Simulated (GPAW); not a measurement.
# Cu K-edge XANES of Cu2Se (Berzelianite, F-43m), part 2 of 4

What does one-electron theory with a core hole give for the Cu K edge of Cu2Se (Berzelianite, F-43m)?

GPAW 26.7.0; X-ray absorption from dipole matrix elements to empty bands, plane-wave PAW PBE.

So far. Step 4 (Spectrum without a core hole, Cu atom 3): Main maxima below 30 eV (height): 1.6 eV (0.36), 5.0 eV (1.26), 8.0 eV (0.91), 12.0 eV (1.59), 17.4 eV (1.38) and 26.8 eV (1.13). 

The database entry behind the starting cell is an old determination (1945), so it need not match the best structure at ambient conditions.

### 5. Reference energy of the supercell

Level of this step: plane-wave PAW DFT, PBE, self-consistent field (GPAW).

The photon energy needs a difference of total energies, so the cell and mesh of the coming hole run are first run without a hole.

Contents of scf.py:

```python
import numpy as np
from ase import Atoms
from ase.parallel import parprint, paropen
from gpaw import GPAW, PW, FermiDirac, Mixer, MixerDif, setup_paths
from gpaw.test import gen
setup_paths.insert(0, '.')
gen('Cu', name='nch1s', xcname='PBE', corehole=(1, 0, 0), write_xml=True)
from gpaw.mpi import world
world.barrier()

atoms = Atoms('Se6Cu12',
    cell=[[2.92, 5.84, 2.92],
     [5.84, -2.92, -2.92],
     [2.92, 2.92, -5.84]],
    scaled_positions=[[0, 0, 0],
     [0.5, 0.16666667, 0.16666667],
     [0, 0.33333333, 0.33333333],
     [0.5, 0.5, 0.5],
     [0, 0.66666667, 0.66666667],
     [0.5, 0.83333333, 0.83333333],
     [0.75, 0.25, 0.75],
     [0.25, 0.41666667, 0.91666667],
     [0.75, 0.58333333, 0.08333333],
     [0.25, 0.75, 0.25],
     [0.75, 0.91666667, 0.41666667],
     [0.25, 0.08333333, 0.58333333],
     [0.125, 0.375, 0.625],
     [0.625, 0.54166667, 0.79166667],
     [0.125, 0.70833333, 0.95833333],
     [0.625, 0.875, 0.125],
     [0.125, 0.04166667, 0.29166667],
     [0.625, 0.20833333, 0.45833333]],
    pbc=True)
atoms.calc = calc = GPAW(legacy_gpaw=True, mode=PW(430), xc='PBE', setups={6: 'nch1s'},
    kpts={'size': (4, 4, 4), 'gamma': True}, occupations=FermiDirac(0.1),
    charge=0, mixer=Mixer(0.1, 5, 50), maxiter=150,
    convergence={'density': 0.0001}, txt='scf.txt')
energy = atoms.get_potential_energy() + calc.get_reference_energy()
ef = calc.get_fermi_level()
out = dict(energy=energy, fermi=ef, forces=atoms.get_forces().tolist())
parprint(f'all-electron energy {energy:.4f} eV, Fermi level {ef:.4f} eV')
ev = np.array([[calc.get_eigenvalues(k, s) for k in range(len(calc.get_ibz_k_points()))] for s in range(calc.get_number_of_spins())])
out['homo'], out['lumo'], out['counts'] = ev[ev < ef].max(), ev[ev > ef].min(), sorted(set((ev < ef).sum((0, 2)).tolist()))
out['filled'] = (ev[:, 0] < ef).sum(1).tolist()
import json
with paropen('out.json', 'w') as f:
    json.dump(out, f)
```

Started as:

```bash
OMP_NUM_THREADS=1 mpirun -n 4 gpaw python scf.py
```

Numbers of over 12 decimals in the logs are rounded to 6 here.

Log:

```text
Input parameters:
  convergence: {density: 0.0001}
  kpts: {gamma: True,
         size: (4, 4, 4)}
  maxiter: 150
  mixer: {backend: pulay,
          beta: 0.1,
          method: separate,
          nmaxold: 5,
          weight: 50}
  mode: {ecut: 430.0,
         name: pw}
  occupations: {fixmagmom: False,
                name: fermi-dirac,
                width: 0.1}
  setups: {6: nch1s}
  xc: PBE

Initialize ...

[...]
*s    :     0.830641
4p(0) :    -0.025646     1.001365
*p    :     0.974354
3d(10):    -0.185175     0.276023
*d    :     0.814825
--------------------------------

Diagonalizing with gridspacing h=0.050

state   all-electron     PAW
-------------------------------
4s:      -0.169359    -0.169444
4p:      -0.025646    -0.025509
3d:      -0.185175    -0.185614
*f:                    0.070264
-------------------------------
all-electron energy -936942.1294 eV, Fermi level 6.8435 eV
[key lines of the parts left out:]
Converged after 15 iterations.
Dipole moment: (-4.906351, -4.097680, -4.906351) |e|*Ang
Free energy:    -63.556464
Fermi level: 6.84347
```

Run time: 2 min. Hardware: 4 MPI ranks of Arm Neoverse V2, shared host; peak memory 0.42 GiB.

Reference energy: -936942.129 eV with the cores included.

### 6. Spectrum with XCH, Cu atom 2

The holes are 7.2 Å apart. In GPAW the data set carries the hole's charge, so charge=0 means a charged cell and charge=-1 a neutral one. The excited electron is kept in the cell, where it fills the lowest empty states and screens the hole. After the field has converged, empty bands are computed with the density fixed and the dipole matrix elements are summed.

Contents of xas.py:

```python
import numpy as np
from ase import Atoms
from ase.parallel import parprint, paropen
from gpaw import GPAW, PW, FermiDirac, Mixer, MixerDif, setup_paths
from gpaw.test import gen
setup_paths.insert(0, '.')
gen('Cu', name='fch1s', xcname='PBE', corehole=(1, 0, 1), write_xml=True)
from gpaw.mpi import world
world.barrier()

atoms = Atoms('Se6Cu12',
    cell=[[2.92, 5.84, 2.92],
     [5.84, -2.92, -2.92],
     [2.92, 2.92, -5.84]],
    scaled_positions=[[0, 0, 0],
     [0.5, 0.16666667, 0.16666667],
     [0, 0.33333333, 0.33333333],
     [0.5, 0.5, 0.5],
     [0, 0.66666667, 0.66666667],
     [0.5, 0.83333333, 0.83333333],
     [0.75, 0.25, 0.75],
     [0.25, 0.41666667, 0.91666667],
     [0.75, 0.58333333, 0.08333333],
     [0.25, 0.75, 0.25],
     [0.75, 0.91666667, 0.41666667],
     [0.25, 0.08333333, 0.58333333],
     [0.125, 0.375, 0.625],
     [0.625, 0.54166667, 0.79166667],
     [0.125, 0.70833333, 0.95833333],
     [0.625, 0.875, 0.125],
     [0.125, 0.04166667, 0.29166667],
     [0.625, 0.20833333, 0.45833333]],
    pbc=True)
atoms.calc = calc = GPAW(legacy_gpaw=True, mode=PW(430), xc='PBE', setups={6: 'fch1s'},
    kpts={'size': (4, 4, 4), 'gamma': True}, occupations=FermiDirac(0.1),
    charge=-1, mixer=Mixer(0.1, 5, 50), maxiter=150,
    convergence={'density': 0.0001}, txt='scf.txt')
energy = atoms.get_potential_energy() + calc.get_reference_energy()
ef = calc.get_fermi_level()
out = dict(energy=energy, fermi=ef, forces=atoms.get_forces().tolist())
parprint(f'all-electron energy {energy:.4f} eV, Fermi level {ef:.4f} eV')
ev = np.array([[calc.get_eigenvalues(k, s) for k in range(len(calc.get_ibz_k_points()))] for s in range(calc.get_number_of_spins())])
out['homo'], out['lumo'], out['counts'] = ev[ev < ef].max(), ev[ev > ef].min(), sorted(set((ev < ef).sum((0, 2)).tolist()))
out['filled'] = (ev[:, 0] < ef).sum(1).tolist()

from ase.units import Ha
from gpaw.xas import dipole_matrix_elements
nb = int(calc.get_number_of_electrons() / 2) + 180
top, nb = nb, nb + 8 + nb // 12
nscf = calc.fixed_density(kpts={'size': (4, 5, 5), 'gamma': True}, nbands=nb,
    convergence={'bands': top, 'eigenstates': 1e-5}, maxiter=60, txt='nscf.txt')
cell = atoms.cell.array
ops = [cell.T @ U.T @ np.linalg.inv(cell.T) for U in nscf.wfs.kd.symmetry.op_scc]
E = np.arange(-6, 34, 0.1)
fwhm = np.interp(E, [4, 25], [1.55, 3.5])
Y, X, zero, highest = 0, 0, 1e9, 1e9
for spin in range(nscf.get_number_of_spins()):
    wfs = nscf.wfs
    A = dipole_matrix_elements(wfs.setups[6])
    eps = np.zeros((wfs.kd.nibzkpts, nb))
    d = np.zeros((3, A.shape[1], wfs.kd.nibzkpts, nb), complex)
    for kpt in wfs.kpt_u:
        if kpt.s == spin and 6 in kpt.P_ani:
            eps[kpt.k] = kpt.eps_n * Ha
            d[:, :, kpt.k] = (kpt.weight * wfs.nspins / 2) ** 0.5 * np.inner(A, kpt.P_ani[6])
    world.sum(eps)
    world.sum(d)
    T = np.einsum('amkn,bmkn->abkn', d, d.conj()).real
    T = sum(np.einsum('ai,ijkn,bj->abkn', R, T, R) for R in ops) / len(ops)
    empty = eps > ef
    zero, highest = min(zero, eps[empty].min()), min(highest, eps[:, top - 1].min())
    lines = [(eps, T, empty)] if spin == 0 else lines + [(eps, T, empty)]
for eps, T, empty in lines:
    f = np.einsum('aakn->akn', T).reshape(3, -1)
    x = eps.ravel() - zero
    w = np.interp(x, E, fwhm) / 2.35482
    g = np.exp(-0.5 * ((E[:, None] - x) / w) ** 2) / (w * (2 * np.pi) ** 0.5)
    Y = Y + (f * empty.ravel()) @ g.T
    X = X + (f * ~empty.ravel()) @ g.T
out.update(E=E.round(2).tolist(), xas=Y.tolist(), xes=X.tolist(), zero=zero, valid=highest - zero, nk=len(eps), nb=nb)
for i in range(0, len(E), 10):
    parprint(f'{E[i]:7.2f}', *(f'{v:10.3e}' for v in Y[:, i]))
import json
with paropen('out.json', 'w') as f:
    json.dump(out, f)
```

Started as:

```bash
OMP_NUM_THREADS=1 mpirun -n 4 gpaw python xas.py
```

Log:

```text
Input parameters:
  charge: -1
  convergence: {density: 0.0001}
  kpts: {gamma: True,
         size: (4, 4, 4)}
  maxiter: 150
  mixer: {backend: pulay,
          beta: 0.1,
          method: separate,
          nmaxold: 5,
          weight: 50}
  mode: {ecut: 430.0,
         name: pw}
  occupations: {fixmagmom: False,
                name: fermi-dirac,
                width: 0.1}
  setups: {6: fch1s}
  xc: PBE

Initialize ...

[... PAW data sets ...]

Reference energy: -927861.368148  # eV

Spin-paired calculation

[... convergence settings ...]
Symmetries present (total): 2
  [... symmetry matrices ...]

64 k-points: 4 x 4 x 4 Monkhorst-Pack grid + [1/8,1/8,1/8]
24 k-points in the irreducible part of the Brillouin zone
       k-points in crystal coordinates                weights
   0:     0.00000000    0.00000000    0.00000000          1/64
   1:     0.00000000    0.25000000   -0.25000000          2/64
   2:     0.00000000    0.25000000    0.00000000          4/64
   3:     0.00000000    0.25000000    0.25000000          2/64
   4:     0.00000000    0.50000000    0.00000000          2/64
   5:     0.00000000    0.50000000    0.25000000          4/64
   6:     0.00000000    0.50000000    0.50000000          1/64
   7:     0.25000000   -0.25000000    0.25000000          2/64
   8:     0.25000000    0.00000000    0.00000000          2/64
   9:     0.25000000    0.00000000    0.25000000          4/64
          ...
  23:     0.50000000    0.50000000    0.50000000          1/64

Wave functions: Plane wave expansion
  Cutoff energy: 430.000 eV
  Number of coefficients (min, max): 6004, 6101
  Pulay-stress correction: 0.000000 eV/Ang^3 (de/decut=0.000000)
  Using FFTW library
  Wavefunction extrapolation:
    Improved wavefunction reuse through dual PAW basis

Occupation numbers: Fermi-Dirac:
  width: 0.1000  # eV

Eigensolver
   Davidson(niter=2)

Densities:
  Coarse grid: 35*35*35 grid
  Fine grid: 70*70*70 grid
  Total Charge: 0.000000

Density mixing:
  Method: separate
  Backend: pulay
  Linear mixing parameter: 0.1
  old densities: 5
  Width of damping distribution: 1.1
  Damping of long wavelength oscillations: 50

[... Hamiltonian set-up ...]
Number of atoms: 18
Number of atomic orbitals: 132
Number of bands in calculation: 106
Number of valence electrons: 169
Bands to converge: occupied

... initialized

Initializing position-dependent things.

Density initialized from atomic densities
Creating initial wave functions:
  106 bands from LCAO basis set

                Se     Cu
                    Cu
       Se                Cu
            Cu            Cu
                Cu     Se     Cu
                           Cu
              Se     Cu
                   Cu
                       Cu     Se
                     Se
                          Cu

Atomic positions and initial magnetic moments

Positions:
   0 Se     0.000000    0.000000    0.000000    ( 0.0000,  0.0000,  0.0000)
   1 Se     2.920000    2.920000   -0.000000    ( 0.0000,  0.0000,  0.0000)
   2 Se     2.920000    0.000000   -2.920000    ( 0.0000,  0.0000,  0.0000)
   3 Se     5.840000    2.920000   -2.920000    ( 0.0000,  0.0000,  0.0000)
   4 Se     5.840000   -0.000000   -5.840000    ( 0.0000,  0.0000,  0.0000)
   5 Se     8.760000    2.920000   -5.840000    ( 0.0000,  0.0000,  0.0000)
   6 Cu     5.840000    5.840000   -2.920000    ( 0.0000,  0.0000,  0.0000)
[...]
15 Cu     7.300000    1.460000   -1.460000    ( 0.0000,  0.0000,  0.0000)
  16 Cu     1.460000    1.460000   -1.460000    ( 0.0000,  0.0000,  0.0000)
  17 Cu     4.380000    4.380000   -1.460000    ( 0.0000,  0.0000,  0.0000)

Unit cell:
           periodic     x           y           z      points  spacing
  1. axis:    yes    2.920000    5.840000    2.920000    35     0.1927
  2. axis:    yes    5.840000   -2.920000   -2.920000    35     0.1692
  3. axis:    yes    2.920000    2.920000   -5.840000    35     0.1692

  Lengths:   7.152510   7.152510   7.152510
  Angles:   60.000000  80.405932  99.594068

Effective grid spacing dv^(1/3) = 0.1910

iter:   1   -83.311568
iter:   2   -73.379613   -1.03  -1.23
iter:   3   -71.336768   -1.33  -1.45
iter:   4   -71.131427   -2.38  -1.60
iter:   5   -71.048505   -2.52  -1.72
iter:   6   -71.020654   -2.55  -2.00
iter:   7   -70.971332c  -3.26  -2.46
iter:   8   -70.968762c  -3.61  -2.87
iter:   9   -70.966982c  -4.57  -3.06
iter:  10   -70.966699c  -4.92  -3.33
iter:  11   -70.966679c  -5.64  -3.53
iter:  12   -70.966660c  -5.87  -3.64
iter:  13   -70.966667c  -6.49  -4.00c
iter:  14   -70.966660c  -6.50  -4.17c
iter:  15   -70.966660c  -7.81c -4.47c

Converged after 15 iterations.

Dipole moment: (-4.925333, -3.719252, -4.925333) |e|*Ang

Energy contributions relative to reference atoms: (reference = -927861.368148)

Kinetic:        -47.348550
Potential:      +25.761548
External:        +0.000000
XC:             -50.780279
Entropy (-ST):   -0.094102
Local:           +1.447673
SIC:             +0.000000
--------------------------
Free energy:    -71.013711
Extrapolated:   -70.966660

Showing only first 2 kpts
 Kpt  Band  Eigenvalues  Occupancy
  0    82      6.59934    1.99499
  0    83      6.60806    1.99453
  0    84      6.60932    1.99446
  0    85      7.57381    0.04558

  1    82      6.56467    1.99645
  1    83      6.56817    1.99633
  1    84      7.42340    0.18997
[...]
Fermi level: 7.19798

No gap
No difference between direct/indirect transitions

Forces in eV/Ang:
  0 Se   -0.00637    0.17864   -0.00637
  1 Se   -0.00470    0.00073   -0.19085
  2 Se    0.00733   -0.00624    0.18113
  3 Se    0.00446   -0.19261    0.00446
  4 Se    0.18113   -0.00624    0.00733
  5 Se   -0.19085    0.00073   -0.00470
  6 Cu    0.00969    0.01463    0.00969
[...]
15 Cu   -0.05654    0.06332   -0.05654
 16 Cu    0.00485    0.01026   -0.00887
 17 Cu   -0.06255   -0.05481    0.06890
Scalar-relativistic atomic PBE calculation for Cu (Copper, Z=29)
Core hole in 1s state (1s occupation: 1.0)
600 radial gridpoints.
|------------------------------------------------|
|------------------------------------------------|
[... the atom generator's iteration count ...]

Energy contributions:
-------------------------
Kinetic:    +1339.230883
XC:           -59.085921
Potential:  -2603.275106
-------------------------
Total:      -1323.130144

state      eigenvalue         ekin         rmax
-----------------------------------------------
1s^1.0 :  -337.749668   427.515904        0.034
2s^2.0 :   -41.949698    83.421411        0.192
2p^6.0 :   -37.151166    82.498815        0.153
3s^2.0 :    -4.962940    18.427143        0.596
3p^6.0 :    -3.405141    16.536931        0.594
3d^10.0:    -0.734416    11.206530        0.565
4s^1.0 :    -0.505388     1.738100        2.014
4p^0.0 :    -0.286135     1.009037        2.555
-----------------------------------------------
(units: Bohr and Hartree)

Generating PAW setup
Kinetic energy of the core from tauc = 1236.428728
Cutoffs:
rc(s)=2.200
rc(p)=2.200
rc(d)=2.000
rc(vbar)=1.800
rc(comp)=2.000
rc(nct)=2.200

Kinetic energy of the core states: 1225.427485
Charge: 1.0
Core electrons: 17.0
Valence electrons: 11.0
Pseudo-core charge: 0.261589
Shape function alpha=2.500
Pseudo-electron charge 3.285352
state    eigenvalue         norm
--------------------------------
4s(1) :    -0.505388     1.106958
*s    :     0.494612
4p(0) :    -0.286135     1.011234
*p    :     0.713865
3d(10):    -0.734416     0.191681
*d    :     0.265584
--------------------------------

Diagonalizing with gridspacing h=0.050

state   all-electron     PAW
-------------------------------
4s:      -0.505388    -0.505531
4p:      -0.286135    -0.286235
3d:      -0.734416    -0.734846
*f:                   -0.019789
-------------------------------
all-electron energy -927932.3348 eV, Fermi level 7.1980 eV
[...]
31.00  1.763e-07  1.761e-07  1.763e-07
  32.00  1.715e-07  1.710e-07  1.715e-07
  33.00  1.701e-07  1.693e-07  1.701e-07
```

Wall time 10 min (4 MPI ranks); peak memory 0.85 GiB; 40 min of CPU time.

The Cu K spectrum, Cu atom 2, excited-electron core hole (neutral cell) (energy from the lowest empty level; intensity scaled to a mean of 1 over the first 20 eV):

```tsv
E (eV)	intensity
-2.0	0.00
-0.5	0.06
1.0	0.52
2.5	0.82
4.0	1.56
5.5	1.13
7.0	1.11
8.5	0.88
10.0	0.85
11.5	0.83
13.0	0.80
14.5	0.95
16.0	1.09
17.5	1.23
19.0	1.32
20.5	1.04
22.0	0.76
23.5	0.76
25.0	0.85
26.5	0.94
28.0	1.02
29.5	1.06
31.0	1.02
```

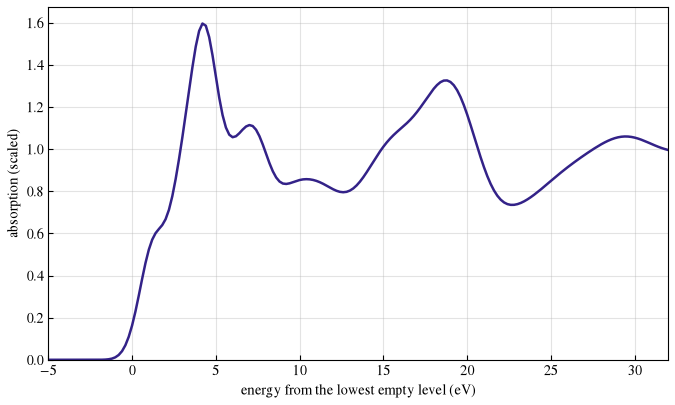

The Cu K edge, Cu atom 2, excited-electron core hole (neutral cell): main maxima at 4.2, 7.0 and 18.8 eV.

Main maxima below 30 eV (height): 4.2 eV (1.60), 7.0 eV (1.11), 18.8 eV (1.33) and 29.4 eV (1.06). 

The total-energy difference is 9009.80 eV. One term is added: -29.93 eV, since the hole is spin-paired here and a spin-polarised one costs that much less in the free atom (computed apart). The photon energy is then 8979.86 eV. The tabulated edge of the element is 8979 eV. The functional leaves an error of a few eV in such absolute values.

### 7. Spectrum with XCH, Cu atom 3

The holes are 7.2 Å apart. The excited electron is kept in the cell, where it fills the lowest empty states and screens the hole. After the field has converged, empty bands are computed with the density fixed and the dipole matrix elements are summed.

Edit xas.py of step 6 so:

```diff
@@ -33,3 +33,3 @@
     pbc=True)
-atoms.calc = calc = GPAW(legacy_gpaw=True, mode=PW(430), xc='PBE', setups={6: 'fch1s'},
+atoms.calc = calc = GPAW(legacy_gpaw=True, mode=PW(430), xc='PBE', setups={12: 'fch1s'},
     kpts={'size': (4, 4, 4), 'gamma': True}, occupations=FermiDirac(0.1),
@@ -58,3 +58,3 @@
     wfs = nscf.wfs
-    A = dipole_matrix_elements(wfs.setups[6])
+    A = dipole_matrix_elements(wfs.setups[12])
     eps = np.zeros((wfs.kd.nibzkpts, nb))
@@ -62,5 +62,5 @@
     for kpt in wfs.kpt_u:
-        if kpt.s == spin and 6 in kpt.P_ani:
+        if kpt.s == spin and 12 in kpt.P_ani:
             eps[kpt.k] = kpt.eps_n * Ha
-            d[:, :, kpt.k] = (kpt.weight * wfs.nspins / 2) ** 0.5 * np.inner(A, kpt.P_ani[6])
+            d[:, :, kpt.k] = (kpt.weight * wfs.nspins / 2) ** 0.5 * np.inner(A, kpt.P_ani[12])
     world.sum(eps)
```

Log:

```text
Input parameters:
  charge: -1
  convergence: {density: 0.0001}
  kpts: {gamma: True,
         size: (4, 4, 4)}
  maxiter: 150
  mixer: {backend: pulay,
          beta: 0.1,
          method: separate,
          nmaxold: 5,
          weight: 50}
  mode: {ecut: 430.0,
         name: pw}
  occupations: {fixmagmom: False,
                name: fermi-dirac,
                width: 0.1}
  setups: {12: fch1s}
  xc: PBE

[...]
*d    :     0.265584
--------------------------------

Diagonalizing with gridspacing h=0.050

state   all-electron     PAW
-------------------------------
4s:      -0.505388    -0.505531
4p:      -0.286135    -0.286235
3d:      -0.734416    -0.734846
*f:                   -0.019789
-------------------------------
all-electron energy -927931.8943 eV, Fermi level 7.2346 eV
[...]
32.00  1.548e-07  1.555e-07  1.548e-07
  33.00  1.534e-07  1.554e-07  1.534e-07
[key lines of the parts left out:]
Converged after 17 iterations.
Dipole moment: (-5.076048, -4.376558, -5.076048) |e|*Ang
Free energy:    -70.574956
Fermi level: 7.23456
```

Wall time 10 min (4 MPI ranks); peak memory 0.85 GiB; 41 min of CPU time.

The Cu K spectrum, Cu atom 3, excited-electron core hole (neutral cell) (energy from the lowest empty level; intensity scaled to a mean of 1 over the first 20 eV):

```tsv
E (eV)	intensity
-2.0	0.00
-0.5	0.08
1.0	0.45
2.5	0.50
4.0	1.28
5.5	0.83
7.0	0.85
8.5	0.88
10.0	1.28
11.5	1.55
13.0	1.13
14.5	1.04
16.0	1.17
17.5	1.16
19.0	1.01
20.5	0.91
22.0	0.93
23.5	0.95
25.0	0.98
26.5	1.00
28.0	0.96
29.5	0.95
31.0	0.95
```

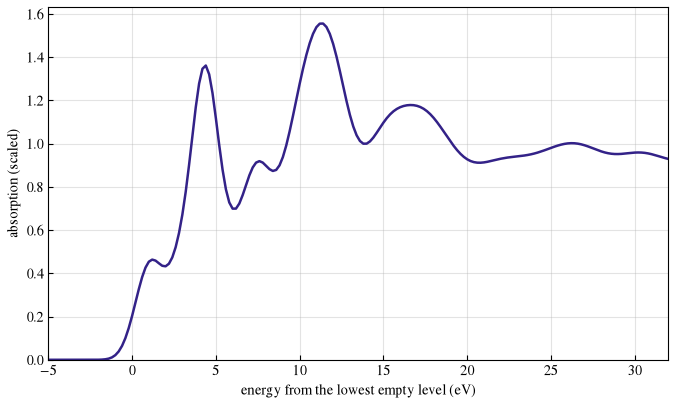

The Cu K edge, Cu atom 3, excited-electron core hole (neutral cell): main maxima at 4.4, 11.4 and 16.6 eV.

Main maxima below 30 eV (height): 4.4 eV (1.36), 7.6 eV (0.92), 11.4 eV (1.56), 16.6 eV (1.18) and 26.2 eV (1.00). 

The total-energy difference is 9010.24 eV. With the free-atom term of -29.93 eV for this edge, the photon energy is 8980.31 eV.

(Continued in part 3 of 4.)

[Banner, clock and machine lines of the logs are left out without a mark of their own.]

[Logs are printed without paths, hosts, clocks, repeated set-up lines and the standing remarks that a program may print on its own settings, such as how far it seeks lower states.]

[Hosts, paths, dates, database ids (printed as entryN), source tags and the programs' standing remarks are cut or masked in the printed files.]

[Lists of maxima count a maximum above −3 eV only where it reaches 4 % of the highest in the window and stands out from its surroundings by 2 % of it (1.5 % where it reaches 55 %); shoulders and weaker maxima are passed over, and of the rest the first, up to two pre-edge ones and the few strongest are named.]
